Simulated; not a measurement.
# Single-point calculation, with input and output: LaGePt

LaGePt (6 atoms in the cell), computed with DFT, PBEsol, plane waves, PAW, no spin polarisation.

The structure derives from a Materials Project entry. Figures and captions count atoms from 1; the log counts them from 0 in places.

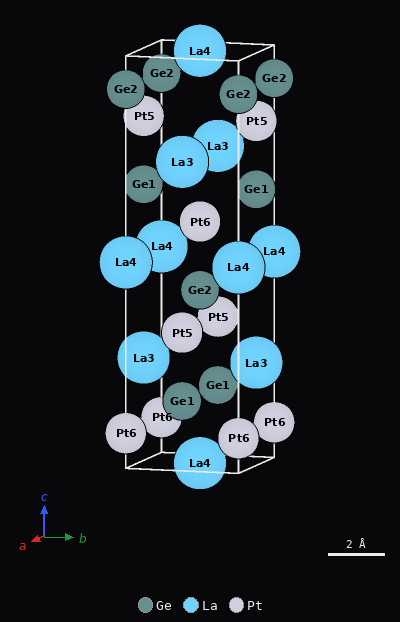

*The structure as given in the input (spheres-only view of the cell 2 times as large as that of the calculation, set on its symmetry axes, seen slightly off an axis; atoms are numbered from 1 in the order of the input). An atom can appear more than once, as a periodic image.*

## Summary

| quantity | value |
| --- | --- |
| outcome | converged |
| space group (tolerance 0.01 Å) | I4₁md (109) |
| electrons treated | 86 |
| free energy | −45603.7134 eV |
| Fermi energy | 14.165 eV |
| gap on the k-point mesh | none (metallic) |
| pressure | 0.01 GPa |
| largest force (length of the vector) | 0.003 eV/Å |
| hardware | 8 threads of Arm Neoverse V2, 24 GiB of memory available, shared host |
| wall time | 9.6 s (CPU time 74 s) |
| peak memory | 0.92 GiB |

## Remarks

Settings chosen away from the usual ones: accuracy set to high; basis.ecutwfc removed. Spin–orbit coupling is left out, which matters for Pt.

## Input
```yaml
crystal:
  lattice:
    - [-2.1210979725, 2.1210979725, 7.4768447345]
    - [2.1210979725, -2.1210979725, 7.4768447345]
    - [2.1210979725, 2.1210979725, -7.4768447345]
  atoms:
    - { symbol: Ge, position: [0.6694664081, 0.1694664081, 0.5] }
    - { symbol: Ge, position: [0.9194664081, 0.9194664081, 0.0] }
    - { symbol: La, position: [0.2492999255, 0.7492999255, 0.5] }
    - { symbol: La, position: [0.4992999255, 0.4992999255, 0.0] }
    - { symbol: Pt, position: [0.8352326663, 0.3352326663, 0.5] }
    - { symbol: Pt, position: [0.0852326663, 0.0852326663, 0.0] }
kpoints:
  mp_grid: { grid: [10, 10, 10] }
hamiltonian:
  xc: pbesol
scf:
  occupations: { method: gaussian, width: 0.05 }
output:
  forces: true
  eigenvalues: true
  stress: true
accuracy: high
```

Run as:
```bash
dft run input.yaml --threads 8 --pin off --max-ram 14336MiB --backend cpu --events-out ev --progress --plain --runs-dir out
```

## Log
```
basis.fft_grid_basis auto: the FFT boxes are laid along the combinations [[1, 0, 1], [0, 1, 1], [0, 0, 1]] of the cell's own vectors, 4.242, 4.242 and 8.056 Å long. The dense box has 36×36×64 points. Along the cell's own vectors, as sized, it would have 64×64×64, 3.16 times as many. Of the 8 symmetry operations that the crystal satisfies within crystal.symmetry.tolerance (time reversal apart; of a slab, those that keep its plane) the dense box along the cell's own vectors carries 8, and the one as laid loses 6 of those. basis.fft_grid_basis: typed keeps the cell's own vectors: state it where this run's energies or levels are differenced outside the engine with another run's, or held beside a run that keeps those vectors.
Engine: dft, aarch64-unknown-linux-gnu
Pseudopotentials: kind: paw
Pseudopotential: Ge, paw, valence charge 14, recommended cutoff 420 eV (normal), Ge.paw
Pseudopotential: La, paw, valence charge 11, recommended cutoff 420 eV (normal), La.paw
Pseudopotential: Pt, paw, valence charge 18, recommended cutoff 420 eV (normal), Pt.paw
Functional definition: PBEsol
  exchange = pbesol_x
  correlation = pbesol_c
Crystal: 6 atoms, lattice volume = 134.555 Å³
Basis set: ecut = 420 eV, 2593 PW (Γ), FFT grids on a1+a3, a2+a3, a3, exchange–correlation on 72×72×128 points (8 copies of the dense FFT grid, shifted against one another)
Bands: 52, of which v1, the nominal top of the filled ones, is band 43 counted from 1 (42 counted from 0)
Symmetry: 8 space group operations
Space group: I41md (ITA 109), of the structure as read, at distance tolerance 5.1e-5 Å
k-points: 102 of 1000 (time reversal used)
Non-local potential: Ge, projectors of the file, l = 0: 2, l = 1: 2, l = 2: 3, l = 3: 1
Non-local potential: La, projectors of the file, l = 0: 3, l = 1: 2, l = 2: 2, l = 3: 3
Non-local potential: Pt, projectors of the file, l = 0: 3, l = 1: 2, l = 2: 2, l = 3: 1
PAW form: soft (Blöchl's): semilocal exchange-correlation on the pseudo side does not see the compensation charge
PAW frozen core: Ge, regenerated for the run's functional, and the local potential with it (the file was generated under x = pbe(κ = 0.804, μ = 0.2195149727645171), c = pbe(β = 0.06672455060314922))
PAW frozen core: La, regenerated for the run's functional, and the local potential with it (the file was generated under x = pbe(κ = 0.804, μ = 0.2195149727645171), c = pbe(β = 0.06672455060314922))
PAW frozen core: Pt, regenerated for the run's functional, and the local potential with it (the file was generated under x = pbe(κ = 0.804, μ = 0.2195149727645171), c = pbe(β = 0.06672455060314922))
PAW one-centre angular grid: Ge, 590 points (default); XC on 64 Gauss nodes
PAW one-centre angular grid: La, 590 points (default); XC on 64 Gauss nodes
PAW one-centre angular grid: Pt, 590 points (default); XC on 64 Gauss nodes
Initial density: superposition of atomic densities (neutral atoms: chi_scale 0, normalization atom), corrected by the library's trained network
Initial wavefunctions: pseudopotential atomic-orbital guess
Functional: x = pbesol(κ = 0.804, μ = 0.12345679012345678), c = pbesol(β = 0.046)
SCF iter   1: F=—  HF=-45603.714927 eV  |F-HF|=—  |Δ(HF+E_count)|=         —  Δρ=3.42e-3  dr2=1.14e-2  ethr=1.77e-3  ⟨swp⟩=6.0  Hψ=19866  notcnv=0  defer=4
preconditioner: auto → Kerker (q_TF=auto, 2.532 Å⁻¹)  [metal: Δε(μ)=0.005 eV  Ē_g=13.782 eV  σ=0.050 eV  W_gap=0.06  n_scr=34 (ndim 8)  ℏωp=26.0 eV  f_vac=0.000  D(μ)=4.46/eV (n_scr^D=32)]
SCF iter   2: F=—  HF=-45603.714574 eV  |F-HF|=—  |Δ(HF+E_count)|=   3.53e-4  Δρ=1.97e-3  dr2=5.18e-3  ethr=1.32e-5  ⟨swp⟩=3.0  Hψ=11622  notcnv=0  defer=162
SCF iter   3: F=—  HF=-45603.713973 eV  |F-HF|=—  |Δ(HF+E_count)|=   6.01e-4  Δρ=6.03e-4  dr2=6.68e-4  ethr=6.03e-6  ⟨swp⟩=2.0  Hψ=8335  notcnv=0  defer=162
SCF iter   4: F=—  HF=-45603.713605 eV  |F-HF|=—  |Δ(HF+E_count)|=   3.68e-4  Δρ=2.49e-4  dr2=1.17e-4  ethr=7.76e-7  ⟨swp⟩=2.0  Hψ=9163  notcnv=0  defer=162
SCF iter   5: F=—  HF=-45603.713581 eV  |F-HF|=—  |Δ(HF+E_count)|=   2.45e-5  Δρ=1.05e-4  dr2=2.27e-5  ethr=1.36e-7  ⟨swp⟩=2.2  Hψ=7780  notcnv=0  defer=162
SCF iter   6: F=—  HF=-45603.713407 eV  |F-HF|=—  |Δ(HF+E_count)|=   1.74e-4  Δρ=2.40e-5  dr2=8.42e-7  ethr=2.64e-8  ⟨swp⟩=2.0  Hψ=7423  notcnv=0  defer=173
SCF iter   7: F=—  HF=-45603.713407 eV  |F-HF|=—  |Δ(HF+E_count)|=   2.10e-8  Δρ=1.07e-5  dr2=1.80e-7  ethr=9.79e-10  ⟨swp⟩=2.0  Hψ=9203  notcnv=0  defer=198
iter 8 met the thresholds in force, and the SCF goes on for the forces or the stress (scf.convergence.dr2_threshold)
SCF iter   8: F=-45603.713407 eV  HF=-45603.713407 eV  |F-HF|=2.76e-9  |Δ(HF+E_count)|=   1.82e-8  Δρ=2.38e-6  dr2=1.06e-8  ethr=1.16e-10  ⟨swp⟩=11.9  Hψ=24496  notcnv=0
SCF iter   9: F=—  HF=-45603.713407 eV  |F-HF|=—  |Δ(HF+E_count)|=  3.49e-10  Δρ=6.71e-7  dr2=7.46e-10  ethr=1.24e-11  ⟨swp⟩=2.0  Hψ=6322  notcnv=0
SCF iter  10: F=-45603.713407 eV  HF=-45603.713407 eV  |F-HF|=7.28e-12  |Δ(HF+E_count)|=  1.46e-11  Δρ=1.85e-7  dr2=4.84e-11  ethr=1.00e-12  ⟨swp⟩=4.0  Hψ=21855  notcnv=0
SCF 1 converged in 10 iterations: F = -45603.713407 eV  dr2 = 4.84e-11
  greatest PAW one-centre occupation: 1.000 electrons in one spin orbital (limit 2), on the Pt atom at site 5 (counted from 0), in its partial waves of l = 0
```

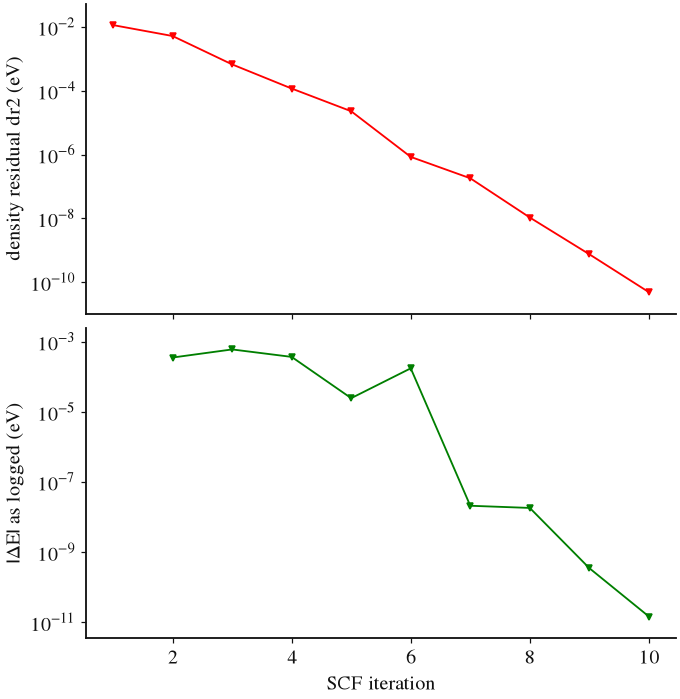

*Convergence of the self-consistent field: density residual dr2 and size of the energy change against the SCF iteration.*

The residual falls at every step.

```
SCF converged after 10 iterations
Free energy (F): -45603.713407 eV
Harris-Foulkes:  -45603.713407 eV  (|F-HF|=7.28e-12)
Internal energy: -45603.707627 eV  (E = F + TS)
E sigma→0 (E₀):  -45603.710517 eV
Entropy (-TS):   -0.005780 eV (-0.963 meV/atom)
Fermi energy:    14.165095 eV
--- Per-component energies (eV) ---
  E_band       = -740.053293
  E_kinetic    = 1889.144509
  E_local      = -10049.687214  (includes V_loc(G=0)·N_el)
  E_nonlocal   = 1440.861024
  E_hartree    = 4178.575664
  E_xc         = -950.799181
  E_vxc        = -1033.315220  (∫ρ·V_xc dr)
  E_paw        = -33251.104161  (= ΣΔE_a)
  E_vpaw       = -1344.208284  (= ΣTr[D̂ρ^β])
  E_aug_tail   = 0.001000  (compensation charges beyond the density's cutoff)
  E_ewald      = -8863.448122
  E_core_change = 2.748854  (= ΣΔE_core)
  E_smearing   = -0.005780  (= −TS)
  E_closure    = 0.000000  (closes the sum)
  Σ components = -45603.713407   (vs F -45603.713407, Δ=0.00e0)
--- Forces (eV/Å), atoms counted from 1 ---
  atom   1  Ge     0.00000000    -0.00000000    -0.00305828
  atom   2  Ge    -0.00000000     0.00000000    -0.00305828
  atom   3  La    -0.00000000    -0.00000000     0.00121600
  atom   4  La    -0.00000000    -0.00000000     0.00121600
  atom   5  Pt     0.00000000     0.00000000     0.00184298
  atom   6  Pt     0.00000000     0.00000000     0.00184298
  max |Σ_I F_I| component: 1.39e-6 eV/Å
--- Stress (GPa, compression-positive) ---
        0.011949      -0.000000       0.000000
       -0.000000       0.011949      -0.000000
        0.000000       0.000000      -0.003405
  P = ⅓ Tr σ = 0.0068 GPa (0.068 kbar)
--- Band table (eV; the first three rows and the last of 102) ---
  k-point 0: bands = ["-84.3452", "-84.3452", "-38.5990", "-38.5974", "-38.5923", "-38.5923", "-38.4380", "-38.4380", "-18.2937", "-18.2635", "-9.8443", "-9.8415", "-9.8298", "-9.8291", "-9.8248", "-9.8248", "-9.8243", "-9.8196", "-9.8196", "-9.8154", "-2.3628", "-1.9421", "-1.9421", "-1.9014", "-1.9014", "-1.8995", "4.0452", "5.5418", "8.8255", "9.2066", "9.8525", "9.8525", "10.2565", "10.4367", "10.7693", "10.7693", "10.7837", "10.9693", "11.2766", "13.8205", "13.8205", "14.3930", "14.5359", "14.5456", "14.5456", "14.8981", "16.1988", "16.2004", "16.2004", "16.3351", "16.3540", "16.4483"]
  k-point 1: bands = ["-84.3452", "-84.3452", "-38.5989", "-38.5974", "-38.5924", "-38.5924", "-38.4381", "-38.4381", "-18.2893", "-18.2611", "-9.8438", "-9.8411", "-9.8302", "-9.8294", "-9.8251", "-9.8245", "-9.8241", "-9.8203", "-9.8202", "-9.8153", "-2.3357", "-1.9882", "-1.9721", "-1.9495", "-1.9321", "-1.8901", "4.2400", "5.5493", "8.9434", "9.2767", "9.7172", "9.9039", "10.3025", "10.4043", "10.6318", "10.8047", "10.9415", "11.0235", "11.2461", "13.2404", "13.6217", "14.1149", "14.2026", "14.5234", "15.1912", "15.2272", "16.0757", "16.1422", "16.2576", "16.3018", "16.3683", "16.4410"]
  k-point 2: bands = ["-84.3452", "-84.3452", "-38.5987", "-38.5975", "-38.5927", "-38.5927", "-38.4383", "-38.4383", "-18.2780", "-18.2552", "-9.8423", "-9.8399", "-9.8307", "-9.8300", "-9.8259", "-9.8244", "-9.8235", "-9.8219", "-9.8219", "-9.8155", "-2.2679", "-2.0943", "-2.0442", "-2.0358", "-2.0037", "-1.8917", "4.6787", "5.5607", "9.0887", "9.4685", "9.5337", "10.1426", "10.3144", "10.3294", "10.7424", "10.8081", "10.9565", "10.9930", "11.4251", "12.6746", "12.8450", "13.4933", "14.1501", "14.5411", "15.4362", "15.7326", "15.9232", "16.0988", "16.1399", "16.2656", "16.3866", "16.4422"]
  k-point 101: bands = ["-84.3452", "-84.3452", "-38.5982", "-38.5982", "-38.5923", "-38.5923", "-38.4380", "-38.4380", "-18.2786", "-18.2786", "-9.8434", "-9.8434", "-9.8295", "-9.8295", "-9.8245", "-9.8245", "-9.8199", "-9.8199", "-9.8194", "-9.8194", "-2.1440", "-2.1440", "-1.9578", "-1.9578", "-1.8853", "-1.8853", "4.7263", "4.7263", "9.0443", "9.0443", "9.7559", "9.7559", "10.4173", "10.4173", "10.8740", "10.8740", "10.8961", "10.8961", "12.3623", "12.3623", "13.8204", "13.8204", "14.5715", "14.5715", "14.9444", "14.9444", "16.2267", "16.2267", "16.3346", "16.3346", "16.3673", "16.3673"]
```

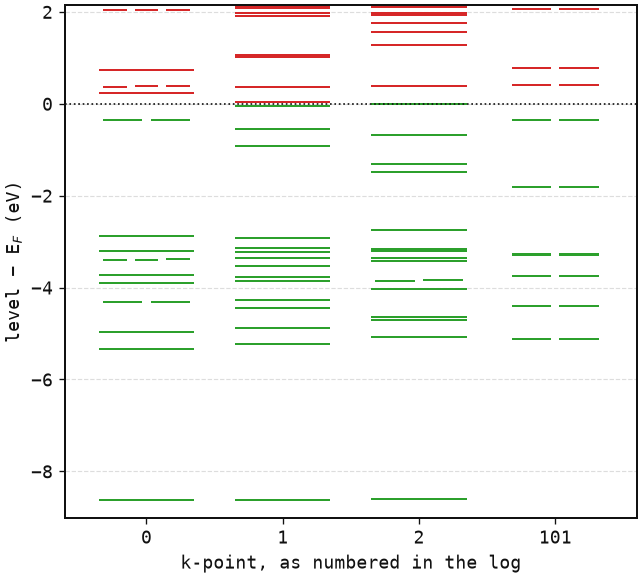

*Kohn–Sham levels near the Fermi level (dotted) at the few k-points that the log prints; levels within 0.02 eV of each other stand side by side.*

The system is metallic on the full mesh.
